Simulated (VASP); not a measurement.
# A vacancy on the Zr site in a supercell of ZrB2, part 3 of 6

How easily does a vacancy on the Zr site form in ZrB2? The host is relaxed first, then a supercell is run with and without the defect. The start is a cell from a database of measured crystal structures.

VASP 6.6.1, plane waves and PAW; the level of theory is named at each step.

Still holding for the runs below: The k-mesh is coarse for a metal.

So far. Step 2 (Relaxing the host crystal): The run ended after 4 ionic steps, 0.006 eV below its first step, once forces and stress met EDIFFG = -0.02. Step 3 (The perfect supercell): The host is treated as a metal, as its relaxation found a gap under 0.3 eV or none, and only the neutral defect is run.

## (4) Reference Zr

This step: PBEsol; plane waves and PAW (Zr_sv) (VASP 6.6.1).

System of this step: Zr. The structure is hexagonal, space group P6_3/mmc (No. 194). Conventional cell: a = 3.230 Å, b = 3.230 Å, c = 5.145 Å, α = 90.00°, β = 90.00°, γ = 120.00°. Zr has 12 Zr at 3.18 to 3.23 Å nearest.

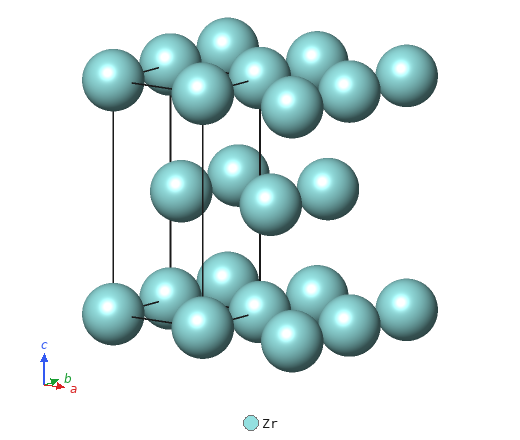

The cell of this step (zirconium light teal). 2×2×1 cells are drawn. Some periodic images of atoms are drawn too.

The reference for Zr is its crystal, relaxed at the cutoff of the large cell.

File INCAR:

```
SYSTEM = Zr
PREC = Normal
ENCUT = 320
EDIFF = 1E-05
NELM = 120
ISMEAR = 1
SIGMA = 0.1
LREAL = Auto
ALGO = Fast
GGA = PS
NBANDS = 18
LASPH = .TRUE.
LORBIT = 11
LWAVE = .FALSE.
LCHARG = .FALSE.
KPAR = 4
IBRION = 2
NSW = 25
ISIF = 3
EDIFFG = -0.02
POTIM = 0.4
```

File POSCAR:

```
Zr
1.0
    3.2300000000      0.0000000000      0.0000000000
   -1.6150000000      2.7972620542      0.0000000000
    0.0000000000      0.0000000000      5.1453900000
Zr
2
Direct
    0.0000000000      0.0000000000      0.0000000000
    0.3333333333      0.6666666667      0.5000000000
```

File KPOINTS:

```
Automatic mesh
0
Gamma
9 9 5
0 0 0
```

Potentials, in the order of the species: Zr_sv (PBE family, release 64).

Started as:

```sh
$ mpirun -np 4 vasp_std
```

What it wrote:

```text
[banner, memory and clock lines left out]
running    4 mpi-ranks, on    1 nodes
 distrk:  each k-point on    1 cores,    4 groups
 distr:  one band on    1 cores,    1 groups

 POSCAR found type information on POSCAR Zr
 POSCAR found :  1 types and       2 ions
|                                                                             |
|               ----> ADVICE to this user running VASP <----                  |
|                                                                             |
|     You have a (more or less) 'small supercell' and for smaller cells       |
|     it is recommended to use the reciprocal-space projection scheme!        |
|     The real-space optimization is not efficient for small cells and it     |
|     is also less accurate ...                                               |
|     Therefore, set LREAL=.FALSE. in the INCAR file.                         |
|                                                                             |

 [... a notice as in an earlier step ...]

 LDA part: xc-table for (Slater+PW92), standard interpolation
 POSCAR, INCAR and KPOINTS ok, starting setup
 FFT: planning ... GRIDC
 FFT: planning ... GRID_SOFT
 FFT: planning ... GRID
 WAVECAR not read
 entering main loop
       N       E                     dE             d eps       ncg     rms          rms(c)
DAV:   1     0.157461674151E+03    0.15746E+03   -0.10580E+04  1296   0.945E+02
DAV:   2    -0.874184134636E+01   -0.16620E+03   -0.16365E+03  1570   0.308E+02
DAV:   3    -0.187803129787E+02   -0.10038E+02   -0.99195E+01  2258   0.546E+01
DAV:   4    -0.189927135461E+02   -0.21240E+00   -0.21218E+00  1550   0.763E+00
DAV:   5    -0.189979223264E+02   -0.52088E-02   -0.52063E-02  1832   0.907E-01    0.151E+01
RMM:   6    -0.182872292760E+02    0.71069E+00   -0.92502E-01  1326   0.684E+00    0.619E+00
RMM:   7    -0.181277374371E+02    0.15949E+00   -0.92012E-01  1348   0.558E+00    0.116E+00
RMM:   8    -0.181388115091E+02   -0.11074E-01   -0.11708E-01  1504   0.239E+00    0.708E-01
RMM:   9    -0.181421185522E+02   -0.33070E-02   -0.42261E-02  1621   0.119E+00    0.391E-01
RMM:  10    -0.181411336578E+02    0.98489E-03   -0.11004E-02  1410   0.875E-01    0.144E-01
RMM:  11    -0.181412585897E+02   -0.12493E-03   -0.29189E-03  1670   0.317E-01    0.331E-02
RMM:  12    -0.181413425104E+02   -0.83921E-04   -0.89121E-04  1739   0.144E-01    0.150E-02
RMM:  13    -0.181413766954E+02   -0.34185E-04   -0.29509E-04  1577   0.858E-02    0.100E-02
RMM:  14    -0.181413929718E+02   -0.16276E-04   -0.14903E-04  1419   0.555E-02    0.308E-03
RMM:  15    -0.181413979268E+02   -0.49550E-05   -0.56351E-05  1203   0.368E-02
   1 F= -.18141398E+02 E0= -.18140877E+02  d E =-.181414E+02
 curvature:   0.00 expect dE= 0.000E+00 dE for cont linesearch  0.000E+00
 trial: gam= 0.00000 g(F)=  0.408E-45 g(S)=  0.746E-01 ort = 0.000E+00 (trialstep = 0.100E+01)
 search vector abs. value=  0.746E-01
 bond charge predicted
       N       E                     dE             d eps       ncg     rms          rms(c)
DAV:   1    -0.190587807781E+02   -0.91739E+00   -0.29339E+01  1528   0.500E+01    0.101E+01
RMM:   2    -0.182161730449E+02    0.84261E+00   -0.18751E+00  1404   0.121E+01    0.255E+00
RMM:   3    -0.181020969882E+02    0.11408E+00   -0.10785E+00  1457   0.697E+00    0.202E+00
RMM:   4    -0.181425125364E+02   -0.40416E-01   -0.22500E-01  1675   0.233E+00    0.234E-01
RMM:   5    -0.181525058371E+02   -0.99933E-02   -0.69563E-02  1692   0.138E+00    0.411E-01
RMM:   6    -0.181566145510E+02   -0.41087E-02   -0.17595E-02  1648   0.829E-01    0.175E-01
RMM:   7    -0.181570247388E+02   -0.41019E-03   -0.88482E-03  1717   0.532E-01    0.752E-02
RMM:   8    -0.181573349405E+02   -0.31020E-03   -0.28733E-03  1825   0.235E-01    0.711E-02
RMM:   9    -0.181574199058E+02   -0.84965E-04   -0.87866E-04  1750   0.146E-01    0.606E-02
RMM:  10    -0.181574681683E+02   -0.48263E-04   -0.40987E-04  1659   0.109E-01    0.806E-03
RMM:  11    -0.181574943572E+02   -0.26189E-04   -0.21603E-04  1490   0.702E-02    0.942E-03
RMM:  12    -0.181575064739E+02   -0.12117E-04   -0.10914E-04  1241   0.504E-02    0.351E-03
RMM:  13    -0.181575133795E+02   -0.69056E-05   -0.57896E-05  1074   0.367E-02
   2 F= -.18157513E+02 E0= -.18157196E+02  d E =-.161155E-01
[...]
3 F= -.18165511E+02 E0= -.18164909E+02  d E =-.241130E-01
[...]
4 F= -.18166319E+02 E0= -.18165795E+02  d E =-.808428E-03
 trial-energy change:   -0.000808  1 .order   -0.000810   -0.001097   -0.000524
 step:   1.7734(harm=  1.7734)  dis= 0.00000  next Energy=   -18.166560 (dE=-0.105E-02)
 bond charge predicted
       N       E                     dE             d eps       ncg     rms          rms(c)
DAV:   1    -0.181693396123E+02   -0.30238E-02   -0.16652E-01  1366   0.349E+00    0.299E-01
RMM:   2    -0.181670685689E+02    0.22710E-02   -0.30306E-03  1398   0.435E-01    0.139E-01
RMM:   3    -0.181664861194E+02    0.58245E-03   -0.16808E-03  1454   0.298E-01    0.216E-02
RMM:   4    -0.181665305927E+02   -0.44473E-04   -0.46808E-04  1537   0.108E-01    0.930E-03
RMM:   5    -0.181665432641E+02   -0.12671E-04   -0.15492E-04  1172   0.484E-02    0.386E-03
RMM:   6    -0.181665461623E+02   -0.28982E-05   -0.36676E-05  1007   0.213E-02
   5 F= -.18166546E+02 E0= -.18166128E+02  d E =-.103520E-02
 curvature:  -0.90 expect dE=-0.590E-05 dE for cont linesearch -0.142E-08
 trial: gam=-0.00453 g(F)=  0.541E-46 g(S)=  0.655E-05 ort = 0.138E-05 (trialstep = 0.110E+01)
 search vector abs. value=  0.657E-05
 reached required accuracy - stopping structural energy minimisation
```

Run time: 18 s. Hardware: 4 MPI ranks of Intel Xeon Platinum 8375C at 2.90GHz (Ice Lake), shared host; peak memory 0.47 GiB; 71 s of CPU time.

OUTCAR, selected parts (step 4):

```text
  LATTYP: Found a hexagonal cell.
 ALAT       =     3.2300000000
 C/A-ratio  =     1.5930000000

 Subroutine GETGRP returns: Found 24 space group operations
 (whereof 12 operations were pure point group operations)

The static configuration has the point symmetry D_3h.
 The point group associated with its full space group is D_6h.

 Found     36 irreducible k-points:

   k-points           NKPTS =     36   k-points in BZ     NKDIM =     36   number of bands    NBANDS=     18

   dimension x,y,z NGX =    14 NGY =   14 NGZ =   24
   dimension x,y,z NGXF=    28 NGYF=   28 NGZF=   48

   ENCUT  =  320.0 eV  23.52 Ry    4.85 a.u.   4.71  4.71  7.50*2*pi/ulx,y,z

   NELECT =      24.0000    total number of electrons

 E-fermi :   9.3748

 k-point     1 :       0.0000    0.0000    0.0000
  band No.  band energies     occupation
    ...
      6     -16.7735      2.00000
      7     -16.7547      2.00000
      8     -16.7547      2.00000
      9       3.6416      2.00000
     10       6.2039      2.00000
     11      10.2462     -0.00000
     12      10.2462     -0.00000
     13      10.2612     -0.00000
     14      10.6055     -0.00000
     15      10.9500     -0.00000
    ...

 k-point     2 :       0.1111    0.0000    0.0000
  band No.  band energies     occupation
    ...
      6     -16.8574      2.00000
      7     -16.7909      2.00000
      8     -16.7683      2.00000
      9       4.0042      2.00000
     10       6.5357      2.00000
     11       9.5521     -0.03102
     12       9.9179     -0.00000
     13      10.5890     -0.00000
     14      10.5987     -0.00000
     15      10.8345     -0.00000
    ...

  Total        0.0104579      0.0104579      0.0109932     -0.0000000      0.0000000      0.0000000
  in kB        0.3758833      0.3758833      0.3951198     -0.0000000      0.0000000      0.0000000
  external PRESSURE =       0.3822955 kB  Pullay stress =       0.0000000 kB

  energy-cutoff  :      320.00
  volume of cell :       44.58
      direct lattice vectors                 reciprocal lattice vectors
     3.170303231 -0.000000000  0.000000000     0.315427241  0.182112002 -0.000000000
    -1.585151616  2.745563136  0.000000000     0.000000000  0.364224005  0.000000000
     0.000000000 -0.000000000  5.121199261    -0.000000000 -0.000000000  0.195266763

 POSITION                                       TOTAL-FORCE (eV/Angst)
 -----------------------------------------------------------------------------------
      0.00000     -0.00000      5.12120        -0.000000      0.000000      0.000000
     -0.00000      1.83038      2.56060         0.000000     -0.000000     -0.000000
 -----------------------------------------------------------------------------------
    total drift:                                0.000000     -0.000000     -0.000000

  FREE ENERGIE OF THE ION-ELECTRON SYSTEM (eV)
  ---------------------------------------------------
  free  energy   TOTEN  =       -18.1665461623 eV

  energy  without entropy=      -18.1652926932  energy(sigma->0) =      -18.16612834

 total charge
# of ion       s       p       d       tot
------------------------------------------
    1        2.240   5.957   1.675   9.872
    2        2.240   5.957   1.675   9.872
--------------------------------------------------
tot          4.480  11.914   3.350  19.744

[... 1 part as in an earlier step ...]

[... 7 further parts left out ...]
```

Relaxation path:

```csv
step,energy less that of the first step (eV),largest force (eV/Å),pressure (GPa),volume (Å³)
1,0.0000,0.0000,-3.89,46.49
2,-0.0161,0.0000,2.45,43.52
3,-0.0241,0.0000,0.06,44.58
4,-0.0249,0.0000,0.05,44.58
5,-0.0251,0.0000,0.04,44.58
```

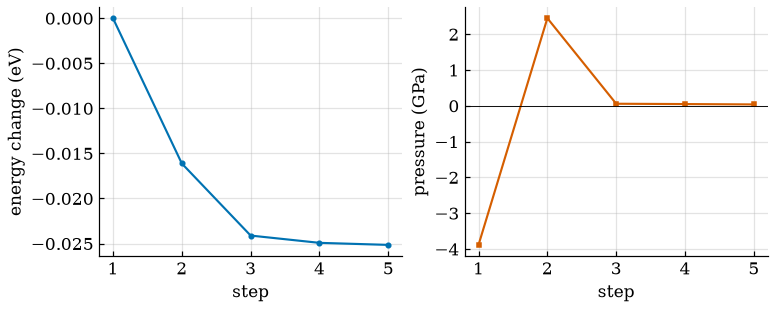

Energy and pressure along the relaxation.

```csv
"conventional cell, symmetrised",before,after,change
a (Å),3.230,3.170,-1.8 %
b (Å),3.230,3.170,-1.8 %
c (Å),5.145,5.121,-0.5 %
volume (Å³/atom),23.24,22.29,-4.1 %
```

Final coordinates:

```xyz
2
Lattice="3.1703 0.0000 0.0000 -1.5852 2.7456 0.0000 0.0000 0.0000 5.1212" Properties=species:S:1:pos:R:3 pbc="T T T"
Zr    0.0000    0.0000    0.0000
Zr    0.0000    1.8304    2.5606
```

Numbers from this step:

```yaml
electronic_steps: 50
electrons: 24
free_energy_toten: -18.17 eV
energy_at_zero_smearing: -18.17 eV
fermi_energy: 9.375 eV
```

The run ended after 5 ionic steps, 0.025 eV below its first step, once forces and stress met EDIFFG = -0.02.

Energy at zero smearing: -18.16613 eV.

(Continued in part 4 of 6.)

[Lines on the potential files, build, host, timing and source positions are cut from VASP's logs without a mark.]

[Logs are printed without paths, hosts, clocks, repeated set-up lines and the standing remarks that a program may print on its own settings, such as how far it seeks lower states.]

[Hosts, paths, dates, database ids (printed as entryN), source tags and the programs' standing remarks are cut or masked in the printed files.]

[Runs that stopped without an error message from VASP are left out.]

[In band tables of VASP the shares of atoms and orbitals are scaled to a sum of 1 inside the atoms' spheres.]
